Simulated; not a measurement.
## SiO2 (P3_221): In_Si, q = 0

One charge state (0) of a substitutional impurity in SiO2 (P3_221), run in a cell of 72 host atoms with 1 Si taken out and 1 In put in.

Calculated with an electronic-structure code; plane-wave PAW DFT, PBEsol; relaxation and single points of a defect supercell.

## 1. The structure

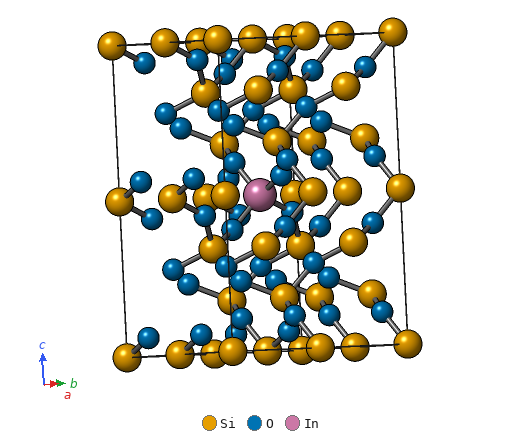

The starting structure, seen slightly off an axis (silicon orange, oxygen blue, indium pink). Bonds to atoms that aren't drawn are left out. Some periodic images of atoms are drawn too.

The cell holds 72 atoms: 23 Si, 48 O and 1 In. Cell: a = 9.896 Å, b = 9.896 Å, c = 10.882 Å, α = 90.0°, β = 90.0°, γ = 120.0°. It derives from SiO2 (space group P3_221). Nearest the centre at fractional (0.265, 0.265, 0.500): In11 at 0.00 Å, O5 at 1.62 Å, O17 at 1.62 Å, O15 at 1.62 Å, O7 at 1.62 Å, Si3 at 3.08 Å, Si46 at 3.08 Å, Si10 at 3.08 Å.

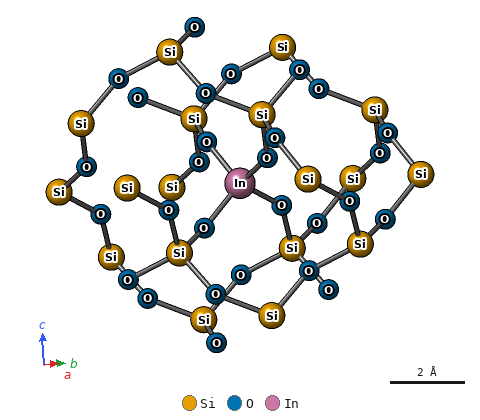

The atoms within 5 Å of the centre.

Screening for the image-charge correction: ε∞ = (2.49, 2.49, 2.52), ε0 = (4.62, 4.62, 4.85), computed on the host (DFPT, PBEsol).

The cell's shortest repeat is 9.9 Å.

The run is spin-polarised, with the moment locked to 1 μB.

## 2. Relaxation, PBEsol

Each atom starts 0.05 Å or so off its site in a random direction: a symmetric start keeps its symmetry, and would miss off-centre moves and Jahn–Teller distortions. Forces are taken at one point at (¼, ¼, ¼). The electron count is odd, so at least one spin is unpaired; this run locks the moment at 1 μB.

q0_M1.relax/input.yaml reads:

```yaml
crystal:
  lattice:
    - [9.89597334, 0.0, 0.0]
    - [-4.94798667, 8.57016431, 0.0]
    - [0.0, 0.0, 10.88247842]
  atoms:
    - { symbol: Si, position: [0.0, 0.23518716, 0.16666667] }
    - { symbol: Si, position: [0.26481284, 0.26481284, 0.0] }
    - { symbol: Si, position: [0.23518716, 0.0, 0.33333333] }
    - { symbol: O, position: [0.0728039, 0.36653248, 0.27390324] }
    - { symbol: O, position: [0.29372858, 0.4271961, 0.44056991] }
    - { symbol: O, position: [0.13346752, 0.20627142, 0.10723658] }
    - { symbol: O, position: [0.20627142, 0.13346752, 0.39276342] }
    - { symbol: O, position: [0.4271961, 0.29372858, 0.05943009] }
    - { symbol: O, position: [0.36653248, 0.0728039, 0.22609676] }
    - { symbol: Si, position: [0.0, 0.23518716, 0.66666667] }
    - { symbol: In, position: [0.26481284, 0.26481284, 0.5] }
    - { symbol: Si, position: [0.23518716, 0.0, 0.83333333] }
    - { symbol: O, position: [0.0728039, 0.36653248, 0.77390324] }
    - { symbol: O, position: [0.29372858, 0.4271961, 0.94056991] }
    - { symbol: O, position: [0.13346752, 0.20627142, 0.60723658] }
    - { symbol: O, position: [0.20627142, 0.13346752, 0.89276342] }
    - { symbol: O, position: [0.4271961, 0.29372858, 0.55943009] }
    - { symbol: O, position: [0.36653248, 0.0728039, 0.72609676] }
    - { symbol: Si, position: [0.0, 0.73518716, 0.16666667] }
    - { symbol: Si, position: [0.26481284, 0.76481284, 0.0] }
    - { symbol: Si, position: [0.23518716, 0.5, 0.33333333] }
    - { symbol: O, position: [0.0728039, 0.86653248, 0.27390324] }
    - { symbol: O, position: [0.29372858, 0.9271961, 0.44056991] }
    - { symbol: O, position: [0.13346752, 0.70627142, 0.10723658] }
    - { symbol: O, position: [0.20627142, 0.63346752, 0.39276342] }
    - { symbol: O, position: [0.4271961, 0.79372858, 0.05943009] }
    - { symbol: O, position: [0.36653248, 0.5728039, 0.22609676] }
    - { symbol: Si, position: [0.0, 0.73518716, 0.66666667] }
    - { symbol: Si, position: [0.26481284, 0.76481284, 0.5] }
    - { symbol: Si, position: [0.23518716, 0.5, 0.83333333] }
    - { symbol: O, position: [0.0728039, 0.86653248, 0.77390324] }
    - { symbol: O, position: [0.29372858, 0.9271961, 0.94056991] }
    - { symbol: O, position: [0.13346752, 0.70627142, 0.60723658] }
    - { symbol: O, position: [0.20627142, 0.63346752, 0.89276342] }
    - { symbol: O, position: [0.4271961, 0.79372858, 0.55943009] }
    - { symbol: O, position: [0.36653248, 0.5728039, 0.72609676] }
    - { symbol: Si, position: [0.5, 0.23518716, 0.16666667] }
    - { symbol: Si, position: [0.76481284, 0.26481284, 0.0] }
    - { symbol: Si, position: [0.73518716, 0.0, 0.33333333] }
    - { symbol: O, position: [0.5728039, 0.36653248, 0.27390324] }
    - { symbol: O, position: [0.79372858, 0.4271961, 0.44056991] }
    - { symbol: O, position: [0.63346752, 0.20627142, 0.10723658] }
    - { symbol: O, position: [0.70627142, 0.13346752, 0.39276342] }
    - { symbol: O, position: [0.9271961, 0.29372858, 0.05943009] }
    - { symbol: O, position: [0.86653248, 0.0728039, 0.22609676] }
    - { symbol: Si, position: [0.5, 0.23518716, 0.66666667] }
    - { symbol: Si, position: [0.76481284, 0.26481284, 0.5] }
    - { symbol: Si, position: [0.73518716, 0.0, 0.83333333] }
    - { symbol: O, position: [0.5728039, 0.36653248, 0.77390324] }
    - { symbol: O, position: [0.79372858, 0.4271961, 0.94056991] }
    - { symbol: O, position: [0.63346752, 0.20627142, 0.60723658] }
    - { symbol: O, position: [0.70627142, 0.13346752, 0.89276342] }
    - { symbol: O, position: [0.9271961, 0.29372858, 0.55943009] }
    - { symbol: O, position: [0.86653248, 0.0728039, 0.72609676] }
    - { symbol: Si, position: [0.5, 0.73518716, 0.16666667] }
    - { symbol: Si, position: [0.76481284, 0.76481284, 0.0] }
    - { symbol: Si, position: [0.73518716, 0.5, 0.33333333] }
    - { symbol: O, position: [0.5728039, 0.86653248, 0.27390324] }
    - { symbol: O, position: [0.79372858, 0.9271961, 0.44056991] }
    - { symbol: O, position: [0.63346752, 0.70627142, 0.10723658] }
    - { symbol: O, position: [0.70627142, 0.63346752, 0.39276342] }
    - { symbol: O, position: [0.9271961, 0.79372858, 0.05943009] }
    - { symbol: O, position: [0.86653248, 0.5728039, 0.22609676] }
    - { symbol: Si, position: [0.5, 0.73518716, 0.66666667] }
    - { symbol: Si, position: [0.76481284, 0.76481284, 0.5] }
    - { symbol: Si, position: [0.73518716, 0.5, 0.83333333] }
    - { symbol: O, position: [0.5728039, 0.86653248, 0.77390324] }
    - { symbol: O, position: [0.79372858, 0.9271961, 0.94056991] }
    - { symbol: O, position: [0.63346752, 0.70627142, 0.60723658] }
    - { symbol: O, position: [0.70627142, 0.63346752, 0.89276342] }
    - { symbol: O, position: [0.9271961, 0.79372858, 0.55943009] }
    - { symbol: O, position: [0.86653248, 0.5728039, 0.72609676] }
  host:
    repeats: [2, 2, 2]
    atoms:
      - { symbol: Si, position: [0.0, 0.47037431, 0.33333333] }
      - { symbol: Si, position: [0.52962569, 0.52962569, 0.0] }
      # ... 7 more atoms of the perfect host
basis:
  ecutwfc: 420
  xc_grid: 2
hamiltonian:
  xc: pbesol
kpoints:
  mp_grid: { grid: [1, 1, 1], shift: [0.25, 0.25, 0.25] }
magnetization:
  spin_polarized: true
  initial_magnetization: 1
  spin_locking: { lock_magnetization: hard }
scf:
  occupations: { method: fixed }
  max_iter: 60
output:
  forces: true
  charged_corrections:
    epsilon: [2.49, 2.49, 2.52]
    static_epsilon: [4.62, 4.62, 4.85]
    defect_position: [0.265601, 0.265601, 0.5]
relax:
  f_tol: 0.02
  max_steps: 80
  random_displacement: { amplitude: 0.05, seed: 1200 }
checkpoint:
  write: "../q0_M1.relax.run"
  compress: false
  write_wavefunctions: true
  write_every: 100000
```

Command:

```bash
$ dft run input.yaml --threads 8 --pin off --max-ram 22609MiB --backend cpu --events-out ev --progress --plain --runs-dir out
```

Numbers of over 12 decimals in the logs are rounded to 6 here.

The log of the run:

```text
[... repeated set-up lines and file paths are left out, and long positions are rounded to six places ...]
Engine: dft, aarch64-unknown-linux-gnu
Pseudopotentials: kind: paw
Pseudopotential: Si, paw, valence charge 4, recommended cutoff 420 eV (normal), Si.paw
Pseudopotential: O, paw, valence charge 6, recommended cutoff 420 eV (normal), O.paw
Pseudopotential: In, paw, valence charge 13, recommended cutoff 420 eV (normal), In.paw
Functional definition: PBEsol
  exchange = pbesol_x
  correlation = pbesol_c
Crystal: 72 atoms, lattice volume = 922.944 Å³
Basis set: ecut = 420 eV, 18049 PW (Γ), exchange–correlation on 144×144×150 points (8 copies of the dense FFT grid, shifted against one another)
Bands: 269, of which v1, the nominal top of the filled ones, is band 197 counted from 1 (196 counted from 0)
Symmetry: 1 space group operations
k-points: 1
Non-local potential: Si, projectors of the file, l = 0: 2, l = 1: 2, l = 2: 2
Non-local potential: O, projectors of the file, l = 0: 2, l = 1: 2, l = 2: 1
Non-local potential: In, projectors of the file, l = 0: 2, l = 1: 2, l = 2: 2, l = 3: 2
PAW form: soft (Blöchl's): semilocal exchange-correlation on the pseudo side does not see the compensation charge
PAW frozen core: Si, regenerated for the run's functional, and the local potential with it (the file was generated under x = pbe(κ = 0.804, μ = 0.219515), c = pbe(β = 0.066725))
PAW frozen core: O, regenerated for the run's functional, and the local potential with it (the file was generated under x = pbe(κ = 0.804, μ = 0.219515), c = pbe(β = 0.066725))
PAW frozen core: In, regenerated for the run's functional, and the local potential with it (the file was generated under x = pbe(κ = 0.804, μ = 0.219515), c = pbe(β = 0.066725))
PAW one-centre angular grid: Si, 110 points (default); XC on 64 Gauss nodes
PAW one-centre angular grid: O, 110 points (default); XC on 64 Gauss nodes
PAW one-centre angular grid: In, 590 points (default); XC on 64 Gauss nodes
Initial density: superposition of atomic densities (chi_scale 0.1, normalization cell, long waves kept (reshape's long-wave potential 0.40 eV rms))
Starting moments: Σ|m| = 1 μB on 72 of 72 sites
Initial wavefunctions: pseudopotential atomic-orbital guess
Functional: x = pbesol(κ = 0.804, μ = 0.123457), c = pbesol(β = 0.046)
SCF iter   1: F=—  HF=-46841.458771 eV  |F-HF|=—  |Δ(HF+E_count)|=         —  Δρ=6.17e-2 (↑6.16e-2 ↓6.17e-2)  dr2=1.39e2  dr2_m=2.37e-1  M=1.000 μB ∫|m|=1.034 μB  β_m=0.30  ethr=3.10e-3  ⟨swp⟩=4.0  Hψ=1940  notcnv=0  defer=136
preconditioner: auto → Resta (q_TF=auto, 2.366 Å⁻¹)  ε∞=2.8  [insulator: Δε(μ)=0.107 eV  Ē_g=18.036 eV  n_scr=212 (ndim 8)  ℏωp=24.2 eV  f_vac=0.006  ε∞_Penn≈2.8]
spin=Collinear: Resta preconditioning applied to the charge; magnetization (m = ρ↑ − ρ↓) channel mixes plain (no charge-response kernel on spin).
SCF iter   2: F=—  HF=-46808.304059 eV  |F-HF|=—  |Δ(HF+E_count)|=    3.32e1  Δρ=2.99e-2 (↑2.93e-2 ↓2.99e-2)  dr2=3.42e1  dr2_m=1.08e-1  M=1.000 μB ∫|m|=1.061 μB  β_m=0.42  ethr=3.10e-3  ⟨swp⟩=3.0  Hψ=963  notcnv=0  defer=141
SCF iter   3: F=—  HF=-46801.446741 eV  |F-HF|=—  |Δ(HF+E_count)|=    6.86e0  Δρ=1.88e-2 (↑1.37e-2 ↓1.88e-2)  dr2=5.37e0  dr2_m=2.93e-1  M=1.000 μB ∫|m|=1.143 μB  β_m=0.46  ethr=3.10e-3  ⟨swp⟩=3.0  Hψ=923  notcnv=0  defer=140
SCF iter   4: F=—  HF=-46800.667534 eV  |F-HF|=—  |Δ(HF+E_count)|=   7.79e-1  Δρ=8.83e-3 (↑7.87e-3 ↓8.83e-3)  dr2=1.25e0  dr2_m=9.85e-2  M=1.000 μB ∫|m|=1.117 μB  β_m=0.60  ethr=1.37e-3  ⟨swp⟩=2.5  Hψ=804  notcnv=0  defer=140
SCF iter   5: F=—  HF=-46800.728048 eV  |F-HF|=—  |Δ(HF+E_count)|=   6.05e-2  Δρ=4.09e-3 (↑2.19e-3 ↓4.09e-3)  dr2=3.21e-1  dr2_m=1.81e-2  M=1.000 μB ∫|m|=1.081 μB  β_m=0.57  ethr=3.17e-4  ⟨swp⟩=2.5  Hψ=947  notcnv=0  defer=141
SCF iter   6: F=—  HF=-46800.735500 eV  |F-HF|=—  |Δ(HF+E_count)|=   7.45e-3  Δρ=3.02e-3 (↑1.15e-3 ↓3.02e-3)  dr2=1.44e-1  dr2_m=1.17e-2  M=1.000 μB ∫|m|=1.075 μB  β_m=0.49  ethr=8.17e-5  ⟨swp⟩=3.0  Hψ=807  notcnv=0  defer=141
SCF iter   7: F=—  HF=-46800.729874 eV  |F-HF|=—  |Δ(HF+E_count)|=   5.63e-3  Δρ=8.76e-4 (↑5.67e-4 ↓8.76e-4)  dr2=1.64e-2  dr2_m=6.77e-4  M=1.000 μB ∫|m|=1.072 μB  β_m=0.51  ethr=3.65e-5  ⟨swp⟩=2.5  Hψ=803  notcnv=0  defer=141
SCF iter   8: F=—  HF=-46800.734748 eV  |F-HF|=—  |Δ(HF+E_count)|=   4.87e-3  Δρ=4.02e-4 (↑2.98e-4 ↓4.02e-4)  dr2=3.84e-3  dr2_m=1.36e-4  M=1.000 μB ∫|m|=1.071 μB  β_m=0.57  ethr=4.18e-6  ⟨swp⟩=2.0  Hψ=802  notcnv=0  defer=141
SCF iter   9: F=—  HF=-46800.737983 eV  |F-HF|=—  |Δ(HF+E_count)|=   3.24e-3  Δρ=1.34e-4 (↑1.09e-4 ↓1.34e-4)  dr2=5.35e-4  dr2_m=7.82e-6  M=1.000 μB ∫|m|=1.071 μB  β_m=0.58  ethr=9.77e-7  ⟨swp⟩=2.0  Hψ=835  notcnv=0  defer=141
SCF iter  10: F=—  HF=-46800.738879 eV  |F-HF|=—  |Δ(HF+E_count)|=   8.96e-4  Δρ=5.39e-5 (↑4.04e-5 ↓5.39e-5)  dr2=7.08e-5  dr2_m=1.95e-6  M=1.000 μB ∫|m|=1.070 μB  β_m=0.59  ethr=1.36e-7  ⟨swp⟩=2.0  Hψ=753  notcnv=0  defer=141
SCF iter  11: F=—  HF=-46800.738978 eV  |F-HF|=—  |Δ(HF+E_count)|=   9.90e-5  Δρ=3.21e-5 (↑1.86e-5 ↓3.21e-5)  dr2=1.78e-5  dr2_m=1.11e-6  M=1.000 μB ∫|m|=1.070 μB  β_m=0.60  ethr=1.80e-8  ⟨swp⟩=2.0  Hψ=794  notcnv=0  defer=141
SCF iter  12: F=—  HF=-46800.738997 eV  |F-HF|=—  |Δ(HF+E_count)|=   1.97e-5  Δρ=1.18e-5 (↑9.57e-6 ↓1.18e-5)  dr2=3.05e-6  dr2_m=1.17e-7  M=1.000 μB ∫|m|=1.070 μB  β_m=0.61  ethr=2.54e-9  ⟨swp⟩=4.0  Hψ=1528  notcnv=0
SCF iter  13: F=-46800.739003 eV  HF=-46800.739002 eV  |F-HF|=7.92e-7  |Δ(HF+E_count)|=   4.79e-6  Δρ=3.72e-6 (↑3.72e-6 ↓3.51e-6)  dr2=3.40e-7  dr2_m=9.62e-9  M=1.000 μB ∫|m|=1.070 μB  ethr=7.76e-10  ⟨swp⟩=3.0  Hψ=1184  notcnv=0
SCF 1 converged in 13 iterations: F = -46800.739003 eV  dr2 = 3.40e-7
  greatest PAW one-centre occupation: 0.995 electrons in one spin orbital (limit 2), on the In atom at site 10 (counted from 0), in its partial waves of l = 2
relax step   1: F+E_penalty+E_count = -46800.73900306 eV  Δ(F+E_penalty+E_count) = +0.000e0 eV  max|allowed force component| = 2.222e1 eV/Å  Δτ_max = 0.0000 Å  (13 SCF iters, dr2 threshold 1.00e-5 eV, accepted)
[...]
relax step   2: F+E_penalty+E_count = -46810.59545382 eV  Δ(F+E_penalty+E_count) = -9.856e0 eV  max|allowed force component| = 6.758e0 eV/Å  Δτ_max = 0.1921 Å  (12 SCF iters, dr2 threshold 1.00e-4 eV, accepted)
relax step   3: F+E_penalty+E_count = -46814.07853265 eV  Δ(F+E_penalty+E_count) = -3.483e0 eV  max|allowed force component| = 2.166e0 eV/Å  Δτ_max = 0.1823 Å  (17 SCF iters, dr2 threshold 1.00e-4 eV, accepted)
relax step   4: F+E_penalty+E_count = -46814.91944281 eV  Δ(F+E_penalty+E_count) = -8.409e-1 eV  max|allowed force component| = 6.851e-1 eV/Å  Δτ_max = 0.2000 Å  (19 SCF iters, dr2 threshold 1.00e-4 eV, accepted)
relax step   5: F+E_penalty+E_count = -46815.09532782 eV  Δ(F+E_penalty+E_count) = -1.759e-1 eV  max|allowed force component| = 1.864e-1 eV/Å  Δτ_max = 0.2000 Å  (21 SCF iters, dr2 threshold 4.69e-5 eV, accepted)
relax step   6: F+E_penalty+E_count = -46815.13238166 eV  Δ(F+E_penalty+E_count) = -3.705e-2 eV  max|allowed force component| = 1.250e-1 eV/Å  Δτ_max = 0.1537 Å  (20 SCF iters, dr2 threshold 2.57e-6 eV, accepted)
relax step   7: F+E_penalty+E_count = -46815.13550925 eV  Δ(F+E_penalty+E_count) = -3.128e-3 eV  max|allowed force component| = 4.151e-2 eV/Å  Δτ_max = 0.0364 Å  (20 SCF iters, dr2 threshold 1.16e-6 eV, accepted)
[...]
relax step   8: F+E_penalty+E_count = -46815.13603216 eV  Δ(F+E_penalty+E_count) = -5.229e-4 eV  max|allowed force component| = 1.564e-2 eV/Å  Δτ_max = 0.0080 Å  (18 SCF iters, accepted)
NSCF: frozen V_eff on 1 k-points
the band table was solved once a step of the walk had ended and its energy, with any forces and stress, was formed, with the checks that follow a solve (2865 applications of the Hamiltonian). They found nothing against the state; [...]
SCF converged after 18 iterations
Stability checked in part: among states of this total moment the steps that led to this state did not find it unstable. No probe was made; neither looks for a lower state of another moment (fixed_total_moment; see scf.lower_state_search)
Magnetization: 1.0000 μB (197.0000 up, 196.0000 down)
Absolute magnetization: 1.1012 μB (∫|ρ↑−ρ↓|, with the PAW one-centre terms)
Spin contamination: 0.0012 ħ² per cell (⟨S²⟩ above its minimum at these occupations)
Per-site moments (μB) at R_I (Å): [(-4.4806869359242544e-5, 0.667862), (-0.00012794, 0.669039), (-0.000724395, 0.662327), [... 69 left out ...]
Free energy (F): -46815.136032 eV
Harris-Foulkes:  -46815.136032 eV  (|F-HF|=9.46e-11)
Internal energy: -46815.136032 eV  (E = F + TS)
E sigma→0 (E₀):  -46815.136032 eV
Fermi energy:    2.619890 (↑ 2.474938, ↓ 2.619890) eV
--- Per-component energies (eV) ---
  E_band       = -1716.686390
  E_kinetic    = 9808.932772
  E_local      = -24781.044732  (includes V_loc(G=0)·N_el)
  E_nonlocal   = 3252.999808
  E_hartree    = 8918.415409
  E_xc         = -4990.428469
  E_vxc        = -5694.061029  (∫ρ·V_xc dr)
  E_paw        = -22928.067163  (= ΣΔE_a)
  E_vpaw       = -2140.467879  (= ΣTr[D̂ρ^β])
  E_aug_tail   = 0.123828  (compensation charges beyond the density's cutoff)
  E_ewald      = -16098.723103
  E_core_change = 2.655617  (= ΣΔE_core)
  E_smearing   = -0.000000  (= −TS)
  E_closure    = -0.000000  (closes the sum)
  Σ components = -46815.136032   (vs F -46815.136032, Δ=0.00e0)
--- Forces (eV/Å), atoms counted from 1 ---
  atom   1  Si     0.00235797     0.00102409    -0.00218661
  atom   2  Si    -0.00031377    -0.00010230    -0.00067250
  atom   3  Si     0.00464852    -0.00803430     0.00367800
  atom   4  O     -0.00216597     0.00000000     0.00220864
  atom   5  O     -0.00196121    -0.00536748    -0.00019066
  [... 1 atom left out ...]
  atom   7  O      0.00178140    -0.00221043    -0.00441350
  [... 2 atoms left out ...]
  atom  10  Si     0.00241403    -0.00036580    -0.00655017
  atom  11  In     0.01057197     0.01049520     0.00198504
  [... 3 atoms left out ...]
  atom  15  O     -0.01387112    -0.00071778     0.00505352
  [... 1 atom left out ...]
  atom  17  O     -0.00396062    -0.00528931     0.00446745
  [... 3 atoms left out ...]
  atom  21  Si     0.00880946     0.00556956     0.01012566
  [... 24 atoms left out ...]
  atom  46  Si    -0.01333742     0.00991653    -0.00758273
  [... 26 atoms left out ...]
  max |Σ_I F_I| component: 3.07e-6 eV/Å
--- Band table (eV) ---
  k-point 0 ↑: bands = ["-16.6619", "-16.5317", "-16.4865", "-16.4353", [... 261 left out ...] "14.0729", "14.0847", "14.1755", "14.2271"]
  k-point 0 ↓: bands = ["-16.6512", "-16.5164", "-16.4748", "-16.4255", [... 261 left out ...] "14.0803", "14.0949", "14.1814", "14.2350"]
--- Relaxed structure (8 steps of the walk, 8 accepted, 0 SCFs on fresh bases) ---
  F+E_penalty+E_count = -46815.13603216 eV   max|allowed force component| = 1.564e-2 eV/Å
  atoms:
    - { symbol: Si, position: [0.005900, 0.238515, 0.170401] }
    - { symbol: Si, position: [0.272340, 0.272368, -0.000473] }
    - { symbol: Si, position: [0.225120, -0.002723, 0.322639] }
    - { symbol: O, position: [0.073923, 0.370546, 0.278208] }
    - { symbol: O, position: [0.315301, 0.488560, 0.442173] }
    [... 1 atom left out ...]
    - { symbol: O, position: [0.186359, 0.131225, 0.360014] }
    [... 2 atoms left out ...]
    - { symbol: Si, position: [-0.002688, 0.225252, 0.677205] }
    - { symbol: In, position: [0.281740, 0.282557, 0.499596] }
    [... 3 atoms left out ...]
    - { symbol: O, position: [0.133059, 0.188285, 0.641074] }
    [... 1 atom left out ...]
    - { symbol: O, position: [0.487483, 0.312640, 0.555680] }
    [... 3 atoms left out ...]
    - { symbol: Si, position: [0.232515, 0.521630, 0.328302] }
    [... 24 atoms left out ...]
    - { symbol: Si, position: [0.521724, 0.231793, 0.670392] }
    [... 26 atoms left out ...]
```

Elapsed: 3.1 min, on 8 threads of Arm Neoverse V2, shared host; peak memory 2.8 GiB.

[end of part 1 of 2]

[Logs are printed without paths, hosts, clocks, repeated set-up lines and the standing remarks that a program may print on its own settings, such as how far it seeks lower states.]

[Hosts, paths, dates, database ids (printed as entryN), source tags and the programs' standing remarks are cut or masked in the printed files.]

[A defect's name tells the site on which it was built; relaxed atoms can leave that site.]

[For some hosts the program warned that the k-mesh of the response run may be too coarse for force constants and the static dielectric constant; such warnings are not shown here.]
